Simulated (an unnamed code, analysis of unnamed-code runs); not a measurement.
# Charge state +1 of V_S (site 2) in SrAl2S4 (Cccm), part 2 of 2

Wanted: the geometry of V_S (site 2) at charge +1 in SrAl2S4 (Cccm), and the states that it brings. We take a cell of 84 host atoms with 1 S taken out.

unnamed code; plane-wave PAW DFT, PBEsol; relaxation and single points of a defect supercell at fixed charge in a uniform background.

So far: The starting structure; Geometry, PBEsol.

### 2. Geometry, PBEsol (continued)

Level of this step: plane-wave PAW DFT, PBEsol; relaxation of all atoms of a defect supercell at fixed charge in a uniform background (unnamed code).

The steps of the relaxation:

| step | energy less that of the first step (eV) | largest force component (eV/Å) |
| --- | --- | --- |
| 1 | 0.0000 | 2.2579 |
| 2 | -2.0821 | 1.0552 |
| 3 | -2.5008 | 0.1563 |
| 4 | -2.5253 | 0.0729 |
| 5 | -2.5305 | 0.0154 |
| 6 | -2.5311 | 0.0041 |

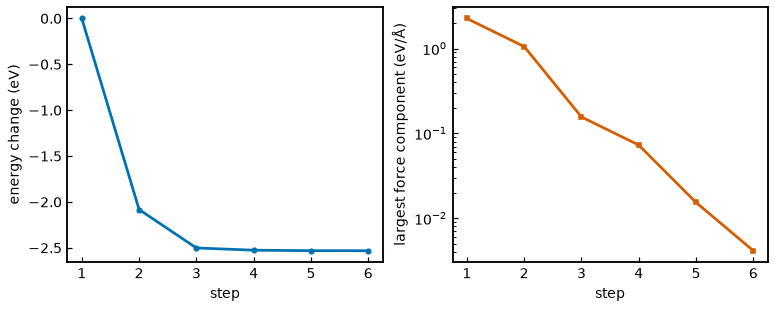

Energy and largest force along the relaxation.

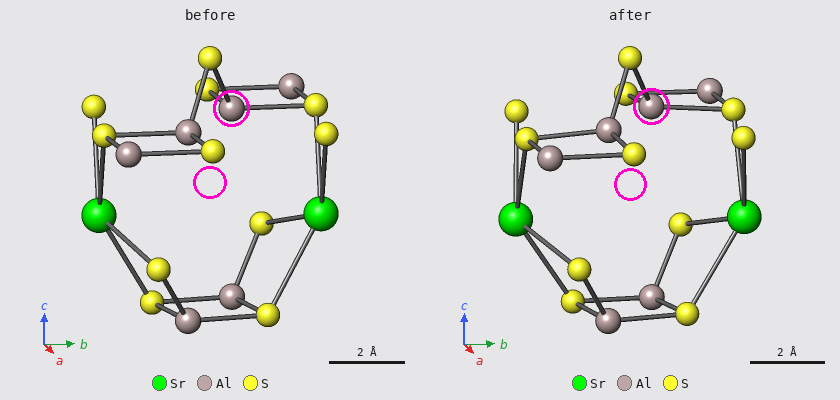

Before and after: the atoms that start within 5 Å of the centre. Al15, which moves most, is ringed if it is among them. A ring with no atom in it marks the empty centre.

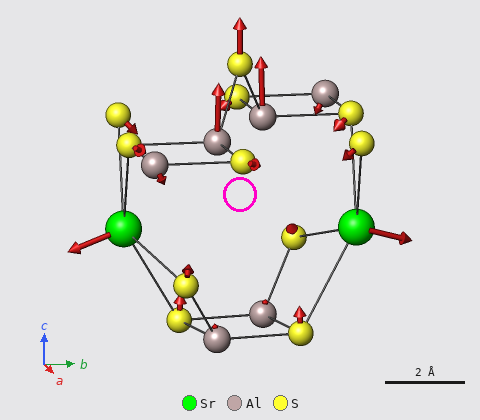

Displacements in the relaxation from the typed sites near the centre, exaggerated, the mean shift taken out; the longest in the cell stands for 0.15 Å. A ring marks the centre wherever it is empty.

The atoms that moved most (Å, from the sites as typed, ahead of the random displacement, the mean shift of all atoms taken out):

| atom | dx | dy | dz | length |
| --- | --- | --- | --- | --- |
| Al15 | -0.005 | -0.008 | 0.146 | 0.146 |
| Al21 | 0.005 | 0.007 | 0.145 | 0.145 |
| Sr10 | -0.097 | 0.088 | -0.042 | 0.137 |
| Sr9 | 0.097 | -0.088 | -0.042 | 0.137 |
| S69 | 0.000 | 0.000 | 0.110 | 0.110 |
| S40 | 0.053 | -0.011 | -0.026 | 0.060 |
| S46 | -0.052 | 0.010 | -0.026 | 0.059 |
| S57 | 0.000 | 0.003 | 0.052 | 0.052 |

The largest force component ends at 0.0041 eV/Å, within the tolerance of 0.01 eV/Å. The energy fell by 2.53 eV, counted from the randomly displaced start.

The atoms nearest to the centre after the run:

| atom | distance (Å) |
| --- | --- |
| Al15 | 2.381 |
| Al21 | 2.384 |
| Sr10 | 3.238 |
| Sr9 | 3.249 |
| S75 | 3.402 |
| S77 | 3.408 |
| S69 | 3.549 |
| S40 | 3.683 |
| S46 | 3.694 |

### 3. Levels and charges at this geometry

This run also reports how far each state near the gap is spread, and the spin density at the nuclei.

qp1_M1.point/input.yaml

```yaml
crystal:
  checkpoint: "../qp1_M1.relax_smeared.run"
  host: checkpoint
total_charge: 1
basis:
  ecutwfc: 420
  xc_grid: 2
hamiltonian:
  xc: pbesol
kpoints:
  mp_grid: { grid: [1, 1, 1] }
magnetization:
  spin_polarized: true
  initial_magnetization: 1
  spin_locking: { lock_magnetization: hard }
scf:
  occupations: { method: fermi_dirac, width: 0.01 }
  max_iter: 60
output:
  forces: true
  eigenvalues: true
  charged_corrections:
    epsilon: [5.15, 4.65, 4.64]
    static_epsilon: [9.32, 8.46, 7.92]
    defect_position: [0.5, 0.25, 0.834862]
  eigenstates: { localisation: true }
  populations: true
  efg: {}
  band_densities: [{ bands: [v1, v1] }, { bands: [c1, c1] }]
  write_density: true
  write_potential: true
  volumetric_format: npy
  elf: true
checkpoint:
  read: "../qp1_M1.relax_smeared.run"
  write: "../qp1_M1.point.run"
  compress: false
  write_wavefunctions: false
  write_every: 100000
```

Started as:

```
dft run input.yaml --threads 4 --pin off --max-ram 7536MiB --backend cpu --events-out ev --progress --plain --runs-dir out
```

Numbers of over 12 decimals in the logs are rounded to 6 here.

What it wrote:

```text
[...]
crystal.checkpoint: the structure is that of <dir>, a `relax` run, at its step 6: its result, under pbesol at a charge of 1 e; 83 atoms read, 0 with a starting moment; crystal.structure_sha256 for this input is
Sr: output.efg is read without spin–orbit coupling, which moves field gradients at and beside such atoms by some per cent and up to a factor of two; PAW files take it under magnetization.noncollinear and magnetization.spin_orbit
[...]
Crystal: 83 atoms, lattice volume = 1916.569 Å³
Basis set: ecut = 420 eV, 37457 PW (Γ), exchange–correlation on 216×160×144 points (8 copies of the dense FFT grid, shifted against one another)
Bands: 320, of which v1, the nominal top of the filled ones, is band 237 counted from 1 (236 counted from 0)
Symmetry: 1 space group operations
[...]
k-points: 1
[...]
Stability of the state it starts from, as read at its close in the collinear treatment: not read negative (Ritz values of 1 − χ₀K, real part plus size of imaginary part, from 1.1 to 1.4, by its mixing steps under no symmetry); [...]
Starting moments: Σ|m| = 1 μB on 83 of 83 sites; this step starts from the density that it was given
[...]
SCF iter   1: F=—  HF=-96210.810899 eV  |F-HF|=—  |Δ(HF+E_count)|=         —  Δρ=3.02e-7 (↑3.02e-7 ↓2.90e-7)  dr2=1.39e-8  dr2_m=8.00e-11  M=1.000 μB ∫|m|=1.047 μB  β_m=0.30  ethr=9.18e-12  ⟨swp⟩=5.0  Hψ=1551  notcnv=0
[...]
SCF iter   2: F=-96210.810899 eV  HF=-96210.810899 eV  |F-HF|=4.15e-9  |Δ(HF+E_count)|=   1.69e-9  Δρ=2.10e-7 (↑2.10e-7 ↓2.03e-7)  dr2=5.72e-9  dr2_m=5.04e-11  M=1.000 μB ∫|m|=1.047 μB  ethr=2.93e-12  ⟨swp⟩=7.0  Hψ=3010  notcnv=0
SCF 1 converged in 2 iterations: F = -96210.810899 eV  dr2 = 5.72e-9
[...]
SCF converged after 2 iterations
[...]
Magnetization: 1.0000 μB (237.0000 up, 236.0000 down)
Absolute magnetization: 1.0497 μB (∫|ρ↑−ρ↓|, with the PAW one-centre terms)
[...]
Per-site moments (μB) at R_I (Å): [(0.000753968, 1.263426), (3.3898339902165414e-5, 1.264446), (0.000660909, 1.244749), [... 80 left out ...]
Free energy (F): -96210.810899 eV
[...]
Internal energy: -96210.810899 eV  (E = F + TS)
E sigma→0 (E₀):  -96210.810899 eV
Fermi energy:    5.536622 (↑ 6.302875, ↓ 5.177185) eV
[...]
--- Forces (eV/Å), atoms counted from 1 ---
  atom   1  Sr     0.00000998    -0.00123985    -0.00166536
  atom   2  Sr     0.00207030    -0.00016075     0.00158637
  [... 6 atoms left out ...]
  atom   9  Sr     0.00014044     0.00246080    -0.00297700
  atom  10  Sr    -0.00054323    -0.00141916    -0.00307806
  [... 4 atoms left out ...]
  atom  15  Al     0.00102523     0.00265146    -0.00230978
  [... 5 atoms left out ...]
  atom  21  Al    -0.00130892    -0.00185391    -0.00208846
  [... 5 atoms left out ...]
  atom  27  Al    -0.00168551     0.00126073    -0.00115479
  [... 12 atoms left out ...]
  atom  40  S     -0.00168006    -0.00237552     0.00089354
  [... 5 atoms left out ...]
  atom  46  S      0.00145347     0.00187223     0.00085677
  [... 22 atoms left out ...]
  atom  69  S     -0.00087585     0.00037886     0.00190092
  [... 5 atoms left out ...]
  atom  75  S      0.00094055     0.00122260    -0.00054024
  [... 1 atom left out ...]
  atom  77  S     -0.00096111    -0.00055801    -0.00073412
  [... 6 atoms left out ...]
  max |Σ_I F_I| component: 1.84e-5 eV/Å
--- PAW observables at the nuclei: V_zz in 10²¹ V/m², potentials from the cell's mean, atoms counted from 1 ---
  [... 16 lines on atoms farther from the defect left out ...]
  atom   9  Sr V_zz =    +5.007526   η = 0.6835   by run symmetry: allowed
            electrostatic potential = -5505.934084 V   contact ρ = 400380.590357 e/Å³   contact ρ_s (e/Å³): all electrons +0.053765, valence +0.053681
  atom  10  Sr V_zz =    +5.011354   η = 0.6829   by run symmetry: allowed
[...]
atom  15  Al V_zz =    +3.851830   η = 0.4833   by run symmetry: allowed
[...]
atom  21  Al V_zz =    +3.847977   η = 0.4824   by run symmetry: allowed
[...]
atom  27  Al V_zz =    -1.154549   η = 0.6018   by run symmetry: allowed
[...]
atom  40  S  V_zz =    -5.730837   η = 0.8920   by run symmetry: allowed
[...]
atom  46  S  V_zz =    -5.729989   η = 0.8926   by run symmetry: allowed
[...]
atom  69  S  V_zz =    -7.229815   η = 0.3838   by run symmetry: allowed
[...]
atom  75  S  V_zz =    -5.153624   η = 0.6802   by run symmetry: allowed
[...]
atom  77  S  V_zz =    -5.154229   η = 0.6803   by run symmetry: allowed
[...]
F Makov-Payne    = n/a  (the rows are of the electrons' constant alone; dft place-levels tells what screens the charge)
[...]
--- Band table (eV) ---
[...]
--- Löwdin populations: 83 sites ---
  site symbol       q [e]    m [muB]
     0     Sr      8.3111     0.0020
     1     Sr      8.3108     0.0001
  [... 6 atoms left out ...]
     8     Sr      8.3096     0.0083
     9     Sr      8.3096     0.0083
  [... 4 atoms left out ...]
    14     Al      2.5553     0.3160
  [... 5 atoms left out ...]
    20     Al      2.5555     0.3164
  [... 5 atoms left out ...]
    26     Al      2.4474     0.0034
  [... 12 atoms left out ...]
    39      S      6.5376     0.0285
  [... 5 atoms left out ...]
    45      S      6.5375     0.0285
  [... 22 atoms left out ...]
    68      S      6.4880     0.1451
  [... 5 atoms left out ...]
    74      S      6.5806     0.0017
  [... 1 atom left out ...]
    76      S      6.5806     0.0017
  [... 6 atoms left out ...]
  spilling = 0.012341 (of n_electrons = 473.000000)
--- Band densities, each state counted as filled ---
  window                                       electrons  max residual (eV)  cut levels
  bands: [v1, v1]                    1.000000 + 1.000000             2.1e-5           0
  bands: [c1, c1]                    1.000000 + 1.000000             1.4e-5           0
```

The job ended after 18 s (4 threads of Intel Xeon 6975P-C (Granite Rapids), shared host; peak memory 3.3 GiB).

From eigenstates.tsv, first k-point; energies on the run's zero. The participation number counts the atoms that a state is spread over, of 83; bands count from 0.

| spin | band | energy (eV) | occupation | participation | largest share on | share |
| --- | --- | --- | --- | --- | --- | --- |
| down | 230 | 4.125 | 1.00 | 27.6 | S56 | 0.06 |
| down | 231 | 4.224 | 1.00 | 41.8 | S74 | 0.05 |
| down | 232 | 4.264 | 1.00 | 17.9 | S74 | 0.10 |
| down | 233 | 4.276 | 1.00 | 23.9 | S38 | 0.08 |
| down | 234 | 4.320 | 1.00 | 25.5 | S61 | 0.07 |
| down | 235 | 4.358 | 1.00 | 27.8 | S56 | 0.05 |
| down | 236 | 5.996 | 0.00 | 6.4 | Al15 | 0.26 |
| down | 237 | 8.008 | 0.00 | 8.6 | Al15 | 0.22 |
| down | 238 | 8.191 | 0.00 | 59.3 | Sr10 | 0.04 |
| down | 239 | 8.302 | 0.00 | 77.1 | Al15 | 0.02 |
| down | 240 | 8.336 | 0.00 | 60.0 | Sr10 | 0.04 |
| up | 231 | 4.222 | 1.00 | 41.4 | S74 | 0.05 |
| up | 232 | 4.261 | 1.00 | 17.6 | S74 | 0.10 |
| up | 233 | 4.272 | 1.00 | 23.7 | S38 | 0.08 |
| up | 234 | 4.319 | 1.00 | 25.2 | S61 | 0.07 |
| up | 235 | 4.357 | 1.00 | 27.7 | S56 | 0.05 |
| up | 236 | 5.077 | 1.00 | 6.6 | Al21 | 0.25 |
| up | 237 | 7.529 | 0.00 | 6.6 | Al15 | 0.26 |
| up | 238 | 8.185 | 0.00 | 59.3 | Sr10 | 0.04 |
| up | 239 | 8.276 | 0.00 | 73.1 | Al15 | 0.02 |
| up | 240 | 8.298 | 0.00 | 35.0 | Sr10 | 0.07 |
| up | 241 | 8.369 | 0.00 | 48.9 | Al15 | 0.06 |

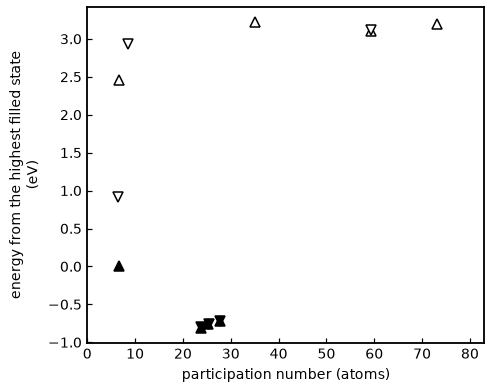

States next to the filling edge at the first k-point: energy against spread. Filled marks are occupied, open marks empty; triangles up and down are the spins.

Under PBEsol at the zone centre alone, the highest filled state is spin up, spread over 7 of 83 atoms, and the lowest empty one, 0.92 eV above it, is spin down, spread over 6 of 83 atoms.

Löwdin populations of the atoms near the centre, and their excess over far atoms of the same element, which can also hold differences between inequivalent host sites (the log counts sites from 0):

| atom | distance from the centre (Å) | electrons | excess |
| --- | --- | --- | --- |
| Al15 | 2.38 | 2.555 | 0.111 |
| Al21 | 2.38 | 2.556 | 0.111 |
| Sr10 | 3.24 | 8.310 | -0.001 |
| Sr9 | 3.25 | 8.310 | -0.001 |
| S75 | 3.40 | 6.581 | 0.013 |
| S77 | 3.41 | 6.581 | 0.013 |
| S69 | 3.55 | 6.488 | -0.080 |
| S40 | 3.68 | 6.538 | -0.030 |

The largest moments in the atoms' spheres: S69 0.09, Al21 0.05, Al15 0.05, S46 0.02, S40 0.02, S41 0.01 μB.

Contact couplings A = (2/3) μ0 ge μB gN μN ρs / (2S h), for each element's most abundant magnetic isotope:

| atom | isotope | distance from the centre (Å) | contact spin density (e/Å³) | A (MHz) |
| --- | --- | --- | --- | --- |
| Al21 | 27Al | 2.38 | 0.987 | 170.5 |
| Al15 | 27Al | 2.38 | 0.985 | 170.2 |
| S69 | 33S | 3.55 | 0.231 | 11.7 |
| Al30 | 27Al | 5.62 | 0.0504 | 8.7 |
| Al32 | 27Al | 5.62 | 0.0503 | 8.7 |
| Al33 | 27Al | 3.78 | 0.0335 | 5.8 |
| Al27 | 27Al | 3.78 | 0.0335 | 5.8 |
| S39 | 33S | 3.84 | 0.0879 | 4.5 |
| S45 | 33S | 3.83 | 0.0876 | 4.5 |
| S46 | 33S | 3.69 | 0.0830 | 4.2 |

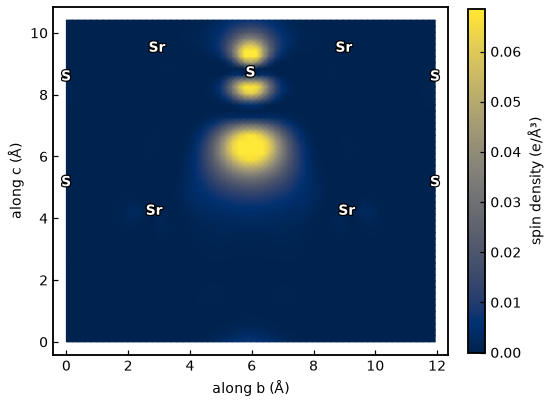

Spin density in the bc plane at fractional x = 0.500, through the centre, with atoms of Sr and S within 0.45 Å of it.

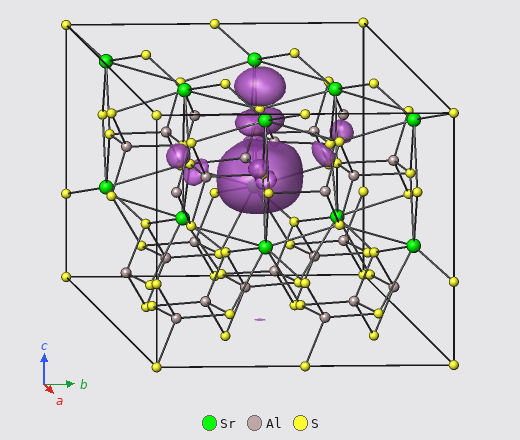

Surface of spin density = 0.0068 e/Å³, which holds about 70 % of the integral of its size. Bonds to atoms that aren't drawn are left out.

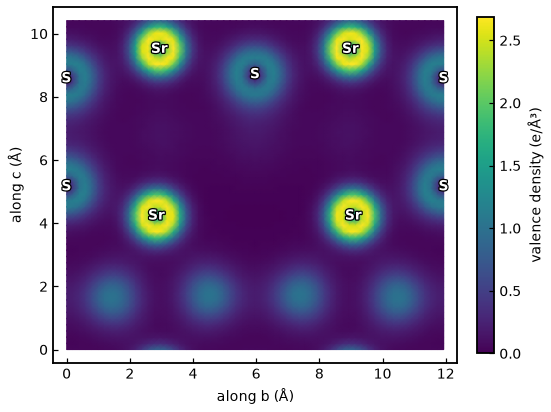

Valence density in the bc plane at fractional x = 0.500, through the centre, with atoms of Sr and S within 0.45 Å of it. It is the smooth field of the valence electrons, not physical close to the nuclei.

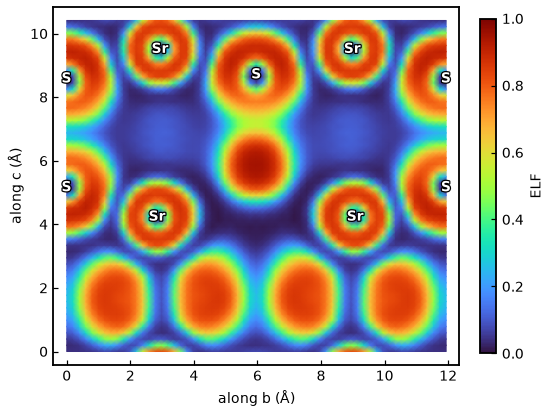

ELF in the bc plane at fractional x = 0.500, through the centre, with atoms of Sr and S within 0.45 Å of it. It is the smooth field of the valence electrons, not physical close to the nuclei.

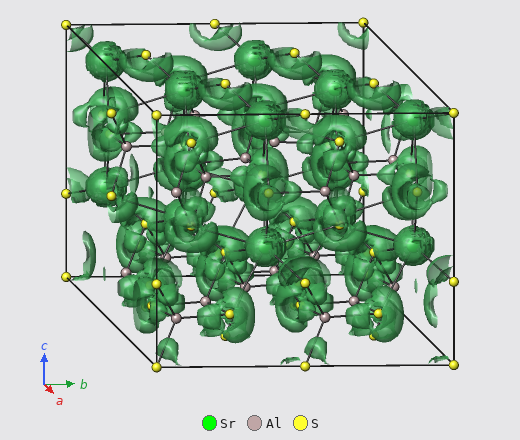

Surface of ELF = 0.85. Bonds to atoms that aren't drawn are left out.

From the caveats of place-levels on the PBEsol run of this state at the zone centre alone, each cut to its opening words:

- charge +1 (1 μB): its only k-point is the zone centre, where a defect's energies can be off by tenths of an eV or more

### 4. Results

```json
{
  "charge": "+1",
  "total moment": "1.00 μB, locked in the input",
  "energy gained in the first finished relaxation of this state as set up": "2.53 eV, from the randomly displaced start",
  "largest displacement from the ideal sites": "0.15 Å",
  "atoms nearest to the centre": "Al 2.38, Al 2.38, Sr 3.24, Sr 3.25, S 3.40, S 3.41 Å",
  "correction by place-levels, image charge and alignment (PBEsol)": "0.07 eV",
  "highest filled state at the first k-point": "spin up, spread over 7 of 83 atoms",
  "lowest empty state at the first k-point": "0.92 eV above it, spin down, spread over 6 of 83 atoms",
  "largest contact hyperfine coupling": "171 MHz (27Al, Al21)"
}
```

**Reading.** At charge +1 the cell relaxes by 2.53 eV from its start (a figure that depends in part on that start) in its first finished relaxation; after the last one (PBEsol) atoms stand up to 0.15 Å from the ideal sites; at the first k-point the highest filled state is spread over 7 of 83 atoms and the lowest empty one lies 0.92 eV above it. place-levels (PBEsol) holds charge +1 at 1 μB, and puts (+1/0) at 0.99 eV above the valence top, with a gap of 3.80 eV. The energy fell by 2.531 eV from the randomly displaced start; against the sites as typed, Al15 ends farthest off, by 0.15 Å, once the mean shift is taken out. Against a neutral run at the same places, place-levels reads the difference in charge as narrow (0.97 Å where it is widest against the cell, wide from 2.03 Å); the carrier so read can be that of either run. What this leaves open: sampling at the zone centre alone can move energies of charged and open-shell states by tenths of an eV or more in cells of this size; PBEsol makes the gap too small and tends to spread out bound carriers.

[Logs are printed without paths, hosts, clocks, repeated set-up lines and the standing remarks that a program may print on its own settings, such as how far it seeks lower states.]

[Hosts, paths, dates, database ids (printed as entryN), source tags and the programs' standing remarks are cut or masked in the printed files.]

[A defect's name tells the site on which it was built; relaxed atoms can leave that site.]

[For some hosts the program warned that the k-mesh of the response run may be too coarse for force constants and the static dielectric constant; such warnings are not shown here.]
